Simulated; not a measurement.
# GaP₂H (triplet): one geometry, many settings at a displaced geometry (v1)

Aim: run GaP₂H (triplet) at one geometry under a spread of methods and options, and see what each costs and gives.

Program: an electronic-structure code, Gaussian basis. Level of theory: the settings change from run to run. These are calculated values, not measurements.

34 further runs of the same task are left out: 5 for a known fault of the program, 19 that didn't finish, 10 set aside as unsound or not needed.

## (1) The geometry

The geometry is a PBE0/def2-TZVP stationary point (not a proven minimum) with its atoms shifted at random (size 0.040 Å). No spin-orbit coupling is included. The filled d shell of Ga may be among the frozen orbitals whatever the setting's name suggests; the logs give the count.

4 atoms, charge 0, spin multiplicity 3.

Atoms are counted from 1 here; the program's logs count them from 0.

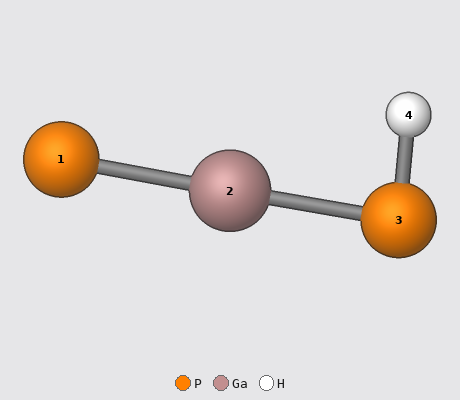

The geometry (phosphorus orange, gallium pink, hydrogen white); atoms are numbered from 1 in the order of the file.

## (2) MRCISD+Q(4,3)/STO-3G

The input, in.yaml:

```yaml
crystal:
  periodic: [false, false, false]
  atoms:
    - {symbol: P, position_ang: [0.002319, -0.310297, 2.756238]}
    - {symbol: Ga, position_ang: [0.001541, -0.349110, 0.529266]}
    - {symbol: P, position_ang: [0.049451, -0.354395, -1.692053]}
    - {symbol: H, position_ang: [-0.053311, 1.013802, -1.593451]}
basis:
  gaussian: {orbitals: STO-3G}
magnetization: {spin_polarized: false, initial_magnetization: 2}
correlation: {method: fic_mrcisd_q, electrons: all, active_space: {window: {electrons: 4, orbitals: 3}}}
```

The run is started by

```console
dft run in.yaml --threads 1 --pin off --events-out ev --progress --plain --max-ram 2393MiB
```

The log of the run:

```text
Functional definition: HF
  name "HF"
  cite "Fock, Z. Phys. 61, 126 (1930) doi:10.1007/BF01340294"
  parent pbe
  exchange = exact_x
  correlation = 0
382 factors; integrals over basis functions are off by at most 3.1e-5 eV
mean field evaluation 1: about -70072.0908 eV, gradient 2.1e1 eV
mean field evaluation 2: about -70072.1120 eV, gradient 2.1e1 eV
mean field evaluation 4: about -70074.2598 eV, gradient 4.3e0 eV
mean field evaluation 8: about -70075.1203 eV, gradient 6.9e-1 eV
mean field evaluation 16: about -70075.1390 eV, gradient 3.2e-2 eV
mean field evaluation 32: about -70075.1293 eV, gradient 3.0e-1 eV
mean field evaluation 64: about -70076.4929 eV, gradient 9.4e-1 eV
mean field evaluation 96: about -70078.1303 eV, gradient 4.0e-4 eV
mean field evaluation 128: about -70078.1303 eV, gradient 2.4e-4 eV
mean field evaluation 160: about -70078.1303 eV, gradient 1.2e-3 eV
mean field evaluation 192: about -70078.1303 eV, gradient 7.2e-4 eV
mean field evaluation 224: about -70078.1170 eV, gradient 1.6e-1 eV
mean field evaluation 256: about -70078.1248 eV, gradient 1.5e-2 eV
mean field evaluation 288: about -70075.1398 eV, gradient 2.5e-3 eV
mean field -70078.13032239 eV, -2575.3237886852 hartree, gradient 6.2e-6 eV, S^2 2.000000; 18 other end points of the search recorded, 0 dependent functions left out
reference -70078.13032239 eV, -2575.3237886852 hartree; 32, 30 occupied and 5, 7 virtual orbitals, 382 factors
state -70078.13032240 eV, -2575.3237886852 hartree
contracted CI cycle   1: correlation 0.00000000 eV, 0.0000000000 hartree, residual 1.23e1 eV
contracted CI cycle   2: correlation -3.96200561 eV, -0.1456010206 hartree, residual 3.15e0 eV
contracted CI cycle   3: correlation -4.34097885 eV, -0.1595280304 hartree, residual 1.57e0 eV
contracted CI cycle   4: correlation -4.45679868 eV, -0.1637843305 hartree, residual 7.85e-1 eV
contracted CI cycle   5: correlation -4.48090076 eV, -0.1646700656 hartree, residual 3.59e-1 eV
contracted CI cycle   6: correlation -4.48543586 eV, -0.1648367275 hartree, residual 1.61e-1 eV
contracted CI cycle   7: correlation -4.48649744 eV, -0.1648757400 hartree, residual 8.46e-2 eV
contracted CI cycle   8: correlation -4.48672804 eV, -0.1648842142 hartree, residual 3.48e-2 eV
contracted CI cycle   9: correlation -4.48676034 eV, -0.1648854011 hartree, residual 1.50e-2 eV
contracted CI cycle  10: correlation -4.48676640 eV, -0.1648856240 hartree, residual 7.07e-3 eV
contracted CI cycle  11: correlation -4.48676800 eV, -0.1648856828 hartree, residual 4.12e-3 eV
contracted CI cycle  12: correlation -4.48676859 eV, -0.1648857045 hartree, residual 2.61e-3 eV
state -70078.13032240 eV, -2575.3237886852 hartree; corrected -70083.74405515 eV, -2575.5300895587 hartree
state -70078.12263079 eV, -2575.3235060240 hartree
contracted CI cycle   1: correlation 0.00000000 eV, 0.0000000000 hartree, residual 1.25e1 eV
contracted CI cycle   2: correlation -3.79289551 eV, -0.1393863390 hartree, residual 3.12e0 eV
contracted CI cycle   3: correlation -4.27420292 eV, -0.1570740603 hartree, residual 1.55e0 eV
contracted CI cycle   4: correlation -4.37316540 eV, -0.1607108643 hartree, residual 8.88e-1 eV
contracted CI cycle   5: correlation -4.39820186 eV, -0.1616309371 hartree, residual 3.48e-1 eV
contracted CI cycle   6: correlation -4.40243912 eV, -0.1617866535 hartree, residual 1.63e-1 eV
contracted CI cycle   7: correlation -4.40316750 eV, -0.1618134209 hartree, residual 6.89e-2 eV
contracted CI cycle   8: correlation -4.40331779 eV, -0.1618189443 hartree, residual 3.32e-2 eV
contracted CI cycle   9: correlation -4.40335225 eV, -0.1618202104 hartree, residual 2.07e-2 eV
contracted CI cycle  10: correlation -4.40336770 eV, -0.1618207784 hartree, residual 1.39e-2 eV
contracted CI cycle  11: correlation -4.40337503 eV, -0.1618210475 hartree, residual 8.91e-3 eV
contracted CI cycle  12: correlation -4.40337750 eV, -0.1618211383 hartree, residual 4.98e-3 eV
contracted CI cycle  13: correlation -4.40337819 eV, -0.1618211638 hartree, residual 2.59e-3 eV
state -70078.12263079 eV, -2575.3235060240 hartree; corrected -70083.62984613 eV, -2575.5258924546 hartree
state -70078.13032240 eV, -2575.3237886852 hartree; corrected -70083.74405515 eV, -2575.5300895587 hartree
state -70075.13981705 eV, -2575.2138896410 hartree
contracted CI cycle   1: correlation 0.00000000 eV, 0.0000000000 hartree, residual 1.26e1 eV
contracted CI cycle   2: correlation -3.64223695 eV, -0.1338497389 hartree, residual 3.95e0 eV
contracted CI cycle   3: correlation -4.21846366 eV, -0.1550256801 hartree, residual 2.47e0 eV
contracted CI cycle   4: correlation -4.39289247 eV, -0.1614358206 hartree, residual 1.22e0 eV
contracted CI cycle   5: correlation -4.44270542 eV, -0.1632664127 hartree, residual 6.73e-1 eV
contracted CI cycle   6: correlation -4.45657539 eV, -0.1637761246 hartree, residual 3.99e-1 eV
contracted CI cycle   7: correlation -4.46532538 eV, -0.1640976811 hartree, residual 4.09e-1 eV
contracted CI cycle   8: correlation -4.47702671 eV, -0.1645276970 hartree, residual 4.64e-1 eV
contracted CI cycle   9: correlation -4.48505306 eV, -0.1648226597 hartree, residual 3.41e-1 eV
contracted CI cycle  10: correlation -4.48888006 eV, -0.1649632996 hartree, residual 2.38e-1 eV
contracted CI cycle  11: correlation -4.49090522 eV, -0.1650377228 hartree, residual 1.63e-1 eV
contracted CI cycle  12: correlation -4.49202228 eV, -0.1650787741 hartree, residual 1.39e-1 eV
contracted CI cycle  13: correlation -4.49283892 eV, -0.1651087850 hartree, residual 1.13e-1 eV
contracted CI cycle  14: correlation -4.49333269 eV, -0.1651269307 hartree, residual 8.64e-2 eV
contracted CI cycle  15: correlation -4.49360457 eV, -0.1651369219 hartree, residual 5.81e-2 eV
contracted CI cycle  16: correlation -4.49373296 eV, -0.1651416402 hartree, residual 4.25e-2 eV
contracted CI cycle  17: correlation -4.49380846 eV, -0.1651444150 hartree, residual 3.53e-2 eV
contracted CI cycle  18: correlation -4.49385922 eV, -0.1651462804 hartree, residual 2.91e-2 eV
contracted CI cycle  19: correlation -4.49389236 eV, -0.1651474981 hartree, residual 2.37e-2 eV
contracted CI cycle  20: correlation -4.49391689 eV, -0.1651483997 hartree, residual 2.12e-2 eV
contracted CI cycle  21: correlation -4.49393184 eV, -0.1651489491 hartree, residual 1.63e-2 eV
contracted CI cycle  22: correlation -4.49394056 eV, -0.1651492694 hartree, residual 1.09e-2 eV
contracted CI cycle  23: correlation -4.49394406 eV, -0.1651493982 hartree, residual 7.17e-3 eV
contracted CI cycle  24: correlation -4.49394538 eV, -0.1651494467 hartree, residual 4.03e-3 eV
contracted CI cycle  25: correlation -4.49394577 eV, -0.1651494610 hartree, residual 2.12e-3 eV
contracted CI cycle  26: correlation -4.49394588 eV, -0.1651494650 hartree, residual 1.11e-3 eV
state -70075.13981705 eV, -2575.2138896410 hartree; corrected -70081.35484228 eV, -2575.4422876054 hartree
state -70078.13032240 eV, -2575.3237886852 hartree; corrected -70083.74405515 eV, -2575.5300895587 hartree
WARN: 1 active orbitals are nearly empty or full. The corrections depend on them more than the energy does, and are more stable in an active space without them
Total energy: -70083.74405515 eV, -2575.5300895587 hartree
```

Wall time 19 s (1 thread of Arm Neoverse V1, shared host).

From the report: 9 determinants; active occupations 2.00, 1.00, 1.00. The report marks this result as in doubt.

## (3) CISDT/STO-3G

Changes to in.yaml since step 2:

```diff
@@ -10,2 +10,2 @@
 magnetization: {spin_polarized: false, initial_magnetization: 2}
-correlation: {method: fic_mrcisd_q, electrons: all, active_space: {window: {electrons: 4, orbitals: 3}}}
+correlation: {active_space: {ras: {orbitals: [6, 2, 5], electrons: 14, max_holes: 3, max_particles: 3}, fixed_orbitals: true}}
```

The command is unchanged.

The log of the run:

```text
Functional definition: HF
  name "HF"
  cite "Fock, Z. Phys. 61, 126 (1930) doi:10.1007/BF01340294"
  parent pbe
  exchange = exact_x
  correlation = 0
382 factors; integrals over basis functions are off by at most 3.1e-5 eV
mean field evaluation 1: about -70072.0908 eV, gradient 2.1e1 eV
mean field evaluation 2: about -70072.1120 eV, gradient 2.1e1 eV
mean field evaluation 4: about -70074.2598 eV, gradient 4.3e0 eV
mean field evaluation 8: about -70075.1203 eV, gradient 6.9e-1 eV
mean field evaluation 16: about -70075.1390 eV, gradient 3.2e-2 eV
mean field evaluation 32: about -70075.1293 eV, gradient 3.0e-1 eV
mean field evaluation 64: about -70076.4929 eV, gradient 9.4e-1 eV
mean field evaluation 96: about -70078.1303 eV, gradient 4.0e-4 eV
mean field evaluation 128: about -70078.1301 eV, gradient 2.5e-2 eV
mean field evaluation 160: about -70078.1287 eV, gradient 5.9e-2 eV
mean field evaluation 192: about -70078.1303 eV, gradient 2.1e-3 eV
mean field evaluation 224: about -70078.1303 eV, gradient 5.1e-4 eV
mean field evaluation 256: about -70078.1034 eV, gradient 2.2e-1 eV
mean field evaluation 288: about -70075.1392 eV, gradient 2.3e-1 eV
mean field -70078.13032240 eV, -2575.3237886852 hartree, gradient 1.2e-10 eV, S^2 2.000000; 18 other end points of the search recorded, 0 dependent functions left out
reference -70078.13032240 eV, -2575.3237886852 hartree; 32, 30 occupied and 5, 7 virtual orbitals, 382 factors
state -70082.70835941 eV, -2575.4920284424 hartree
Total energy: -70082.70835941 eV, -2575.4920284424 hartree
```

It took 14 s on 1 thread of Arm Neoverse V1, shared host.

From the report: 84,639 determinants.

## (4) HF/cc-pVDZ

The input, in.yaml:

```yaml
crystal:
  periodic: [false, false, false]
  atoms:
    - {symbol: P, position_ang: [0.002319, -0.310297, 2.756238]}
    - {symbol: Ga, position_ang: [0.001541, -0.349110, 0.529266]}
    - {symbol: P, position_ang: [0.049451, -0.354395, -1.692053]}
    - {symbol: H, position_ang: [-0.053311, 1.013802, -1.593451]}
basis:
  gaussian: {orbitals: cc-pVDZ, fitting: {mean_field: def2-universal-jkfit}}
magnetization: {spin_polarized: true, initial_magnetization: 2}
hamiltonian: {xc: hf}
output: {orbitals: {seedname: orbitals}}
```

Launched as before.

The log of the run:

```text
Functional definition: HF
  name "HF"
  cite "Fock, Z. Phys. 61, 126 (1930) doi:10.1007/BF01340294"
  parent pbe
  exchange = exact_x
  correlation = 0
540 factors; integrals over basis functions are off by at most 3.5e-1 eV
mean field evaluation 1: about -70890.5142 eV, gradient 1.1e1 eV
mean field evaluation 2: about -70891.6359 eV, gradient 6.4e0 eV
mean field evaluation 4: about -70892.2077 eV, gradient 9.8e-1 eV
mean field evaluation 8: about -70892.2852 eV, gradient 3.5e-1 eV
mean field evaluation 16: about -70892.1025 eV, gradient 6.6e-1 eV
mean field evaluation 32: about -70891.8927 eV, gradient 3.3e-1 eV
mean field evaluation 64: about -70890.1647 eV, gradient 1.1e1 eV
mean field evaluation 96: about -70892.0629 eV, gradient 1.2e0 eV
mean field evaluation 128: about -70891.3205 eV, gradient 7.9e0 eV
mean field evaluation 160: about -70892.0281 eV, gradient 1.1e0 eV
mean field evaluation 192: about -70891.9285 eV, gradient 2.1e0 eV
mean field -70892.29207290 eV, -2605.2436811577 hartree, gradient 1.9e-5 eV, S^2 2.341728; 4 other end points of the search recorded, 0 dependent functions left out
reference -70892.29207290 eV, -2605.2436811577 hartree; 32, 30 occupied and 36, 38 virtual orbitals, 540 factors
Total energy: -70892.29207290 eV, -2605.2436811577 hartree
```

Run time: 10 s. Hardware: 1 thread of Arm Neoverse V1, shared host.

From the report: ⟨S²⟩ of the determinant 2.342 (pure triplet: 2.00).

## (5) MRCISD+Q(relaxed)(4,4)/STO-3G

The input, in.yaml:

```yaml
crystal:
  periodic: [false, false, false]
  atoms:
    - {symbol: P, position_ang: [0.002319, -0.310297, 2.756238]}
    - {symbol: Ga, position_ang: [0.001541, -0.349110, 0.529266]}
    - {symbol: P, position_ang: [0.049451, -0.354395, -1.692053]}
    - {symbol: H, position_ang: [-0.053311, 1.013802, -1.593451]}
basis:
  gaussian: {orbitals: STO-3G}
magnetization: {spin_polarized: false, initial_magnetization: 2}
correlation: {method: fic_mrcisd_q_relaxed, electrons: outside_noble_gas, active_space: {window: {electrons: 4, orbitals: 4}, states: [{multiplicity: 3, weights: [1, 1]}]}}
scf: {lower_state_search: full}
```

Same command.

The log of the run:

```text
Functional definition: HF
  name "HF"
  cite "Fock, Z. Phys. 61, 126 (1930) doi:10.1007/BF01340294"
  parent pbe
  exchange = exact_x
  correlation = 0
553 factors; integrals over basis functions are off by at most 3.3e-8 eV
mean field evaluation 1: about -70072.0907 eV, gradient 2.1e1 eV
mean field evaluation 2: about -70072.1122 eV, gradient 2.1e1 eV
mean field evaluation 4: about -70074.2593 eV, gradient 4.3e0 eV
mean field evaluation 8: about -70075.1206 eV, gradient 6.9e-1 eV
mean field evaluation 16: about -70075.1399 eV, gradient 3.6e-4 eV
mean field evaluation 32: about -70077.2609 eV, gradient 6.8e0 eV
mean field evaluation 64: about -70078.1103 eV, gradient 3.3e-2 eV
mean field evaluation 96: about -70078.1304 eV, gradient 4.9e-5 eV
mean field evaluation 128: about -70078.1304 eV, gradient 1.0e-3 eV
mean field evaluation 160: about -70078.1304 eV, gradient 4.8e-4 eV
mean field evaluation 192: about -70078.1304 eV, gradient 4.0e-3 eV
mean field evaluation 224: about -70078.1294 eV, gradient 3.0e-1 eV
mean field evaluation 256: about -70072.5589 eV, gradient 1.8e1 eV
mean field evaluation 288: about -69999.0112 eV, gradient 1.6e2 eV
mean field evaluation 320: about -69984.9145 eV, gradient 1.6e2 eV
mean field evaluation 352: about -70074.1572 eV, gradient 2.3e0 eV
mean field evaluation 384: about -70073.3935 eV, gradient 1.3e1 eV
mean field evaluation 416: about -70074.2748 eV, gradient 3.8e0 eV
mean field -70078.13042583 eV, -2575.3237924864 hartree, gradient 3.1e-6 eV, S^2 2.000000; 24 other end points of the search recorded, 0 dependent functions left out
reference -70078.13042583 eV, -2575.3237924864 hartree; 32, 30 occupied and 5, 7 virtual orbitals, 553 factors
state -70079.55938495 eV, -2575.3763057653 hartree
state -70078.09603852 eV, -2575.3225287761 hartree
contracted CI cycle   1: correlation 0.00000000 eV, 0.0000000000 hartree, residual 9.82e0 eV
contracted CI cycle   2: correlation -3.10769262 eV, -0.1142055973 hartree, residual 2.83e0 eV
contracted CI cycle   3: correlation -3.41502245 eV, -0.1254997602 hartree, residual 1.20e0 eV
contracted CI cycle   4: correlation -3.48277879 eV, -0.1279897598 hartree, residual 5.33e-1 eV
contracted CI cycle   5: correlation -3.49363823 eV, -0.1283888368 hartree, residual 2.57e-1 eV
contracted CI cycle   6: correlation -3.49654076 eV, -0.1284955029 hartree, residual 9.58e-2 eV
contracted CI cycle   7: correlation -3.49691700 eV, -0.1285093294 hartree, residual 4.08e-2 eV
contracted CI cycle   8: correlation -3.49699332 eV, -0.1285121341 hartree, residual 1.76e-2 eV
contracted CI cycle   9: correlation -3.49700734 eV, -0.1285126493 hartree, residual 8.76e-3 eV
contracted CI cycle  10: correlation -3.49701112 eV, -0.1285127883 hartree, residual 4.15e-3 eV
contracted CI cycle  11: correlation -3.49701185 eV, -0.1285128152 hartree, residual 1.65e-3 eV
contracted CI cycle  12: correlation -3.49701196 eV, -0.1285128191 hartree, residual 6.27e-4 eV
state -70079.55938495 eV, -2575.3763057653 hartree; corrected -70083.67859359 eV, -2575.5276838909 hartree
contracted CI cycle   1: correlation 0.00000000 eV, 0.0000000000 hartree, residual 9.32e0 eV
contracted CI cycle   2: correlation -2.97901275 eV, -0.1094766993 hartree, residual 2.55e0 eV
contracted CI cycle   3: correlation -3.23804932 eV, -0.1189961177 hartree, residual 1.33e0 eV
contracted CI cycle   4: correlation -3.32055640 eV, -0.1220281970 hartree, residual 7.06e-1 eV
contracted CI cycle   5: correlation -3.34927545 eV, -0.1230836026 hartree, residual 4.26e-1 eV
contracted CI cycle   6: correlation -3.35957210 eV, -0.1234619974 hartree, residual 2.54e-1 eV
contracted CI cycle   7: correlation -3.36281850 eV, -0.1235813003 hartree, residual 1.35e-1 eV
contracted CI cycle   8: correlation -3.36434186 eV, -0.1236372828 hartree, residual 1.05e-1 eV
contracted CI cycle   9: correlation -3.36496735 eV, -0.1236602694 hartree, residual 7.51e-2 eV
contracted CI cycle  10: correlation -3.36541649 eV, -0.1236767747 hartree, residual 6.81e-2 eV
contracted CI cycle  11: correlation -3.36572258 eV, -0.1236880236 hartree, residual 4.42e-2 eV
contracted CI cycle  12: correlation -3.36581821 eV, -0.1236915379 hartree, residual 2.51e-2 eV
contracted CI cycle  13: correlation -3.36584369 eV, -0.1236924741 hartree, residual 1.20e-2 eV
contracted CI cycle  14: correlation -3.36584986 eV, -0.1236927007 hartree, residual 5.47e-3 eV
contracted CI cycle  15: correlation -3.36585108 eV, -0.1236927458 hartree, residual 2.14e-3 eV
contracted CI cycle  16: correlation -3.36585128 eV, -0.1236927532 hartree, residual 9.78e-4 eV
contracted CI cycle  17: correlation -3.36585132 eV, -0.1236927546 hartree, residual 5.35e-4 eV
state -70078.09603852 eV, -2575.3225287761 hartree; corrected -70082.14158276 eV, -2575.4711997848 hartree
state -70079.43729002 eV, -2575.3718188596 hartree
state -70077.86193197 eV, -2575.3139255192 hartree
contracted CI cycle   1: correlation 0.00000000 eV, 0.0000000000 hartree, residual 9.68e0 eV
contracted CI cycle   2: correlation -3.13080078 eV, -0.1150548066 hartree, residual 2.44e0 eV
contracted CI cycle   3: correlation -3.40779199 eV, -0.1252340458 hartree, residual 1.09e0 eV
contracted CI cycle   4: correlation -3.46758240 eV, -0.1274313028 hartree, residual 5.45e-1 eV
contracted CI cycle   5: correlation -3.48216728 eV, -0.1279672873 hartree, residual 2.33e-1 eV
contracted CI cycle   6: correlation -3.48499231 eV, -0.1280711051 hartree, residual 1.31e-1 eV
contracted CI cycle   7: correlation -3.48588580 eV, -0.1281039403 hartree, residual 6.38e-2 eV
contracted CI cycle   8: correlation -3.48606350 eV, -0.1281104707 hartree, residual 2.76e-2 eV
contracted CI cycle   9: correlation -3.48609569 eV, -0.1281116535 hartree, residual 1.23e-2 eV
contracted CI cycle  10: correlation -3.48610174 eV, -0.1281118761 hartree, residual 6.67e-3 eV
contracted CI cycle  11: correlation -3.48610386 eV, -0.1281119538 hartree, residual 3.11e-3 eV
contracted CI cycle  12: correlation -3.48610435 eV, -0.1281119720 hartree, residual 1.52e-3 eV
state -70079.43729002 eV, -2575.3718188596 hartree; corrected -70083.71009712 eV, -2575.5288416241 hartree
contracted CI cycle   1: correlation 0.00000000 eV, 0.0000000000 hartree, residual 9.20e0 eV
contracted CI cycle   2: correlation -2.89007926 eV, -0.1062084539 hartree, residual 2.23e0 eV
contracted CI cycle   3: correlation -3.13239872 eV, -0.1151135296 hartree, residual 9.65e-1 eV
contracted CI cycle   4: correlation -3.18303847 eV, -0.1169745064 hartree, residual 5.15e-1 eV
contracted CI cycle   5: correlation -3.19713454 eV, -0.1174925271 hartree, residual 2.45e-1 eV
contracted CI cycle   6: correlation -3.20021955 eV, -0.1176058992 hartree, residual 1.60e-1 eV
contracted CI cycle   7: correlation -3.20147364 eV, -0.1176519861 hartree, residual 1.03e-1 eV
contracted CI cycle   8: correlation -3.20194363 eV, -0.1176692581 hartree, residual 4.81e-2 eV
contracted CI cycle   9: correlation -3.20204372 eV, -0.1176729362 hartree, residual 1.94e-2 eV
contracted CI cycle  10: correlation -3.20206209 eV, -0.1176736113 hartree, residual 1.13e-2 eV
contracted CI cycle  11: correlation -3.20206868 eV, -0.1176738537 hartree, residual 9.41e-3 eV
contracted CI cycle  12: correlation -3.20207494 eV, -0.1176740837 hartree, residual 9.61e-3 eV
contracted CI cycle  13: correlation -3.20208303 eV, -0.1176743807 hartree, residual 9.10e-3 eV
contracted CI cycle  14: correlation -3.20208926 eV, -0.1176746097 hartree, residual 7.26e-3 eV
contracted CI cycle  15: correlation -3.20209218 eV, -0.1176747171 hartree, residual 5.25e-3 eV
contracted CI cycle  16: correlation -3.20209341 eV, -0.1176747624 hartree, residual 2.84e-3 eV
contracted CI cycle  17: correlation -3.20209374 eV, -0.1176747745 hartree, residual 1.17e-3 eV
state -70077.86193197 eV, -2575.3139255192 hartree; corrected -70081.76645167 eV, -2575.4574139715 hartree
state -70079.55938495 eV, -2575.3763057653 hartree; corrected -70083.67859359 eV, -2575.5276838909 hartree
state -70078.09603852 eV, -2575.3225287761 hartree; corrected -70082.14158276 eV, -2575.4711997848 hartree
2 active orbitals were swapped for others, from the solution at -70078.64961100 eV, -2575.3428721894 hartree to that at -70078.82771173 eV, -2575.3494172707 hartree; typed "places" are swapped only where nearly empty or full, and so, without "given_window_search", are "orbital_numbers", "shells" and a window whose orbitals a file names under [Active]
Total energy: -70082.91008818 eV, -2575.4994418378 hartree
```

Wall time 27 s (1 thread of Arm Neoverse V1, shared host).

From the report: 36 determinants; active occupations (of the averaged states) 1.52, 1.05, 1.00, 0.43.

[end of part 1 of 2]
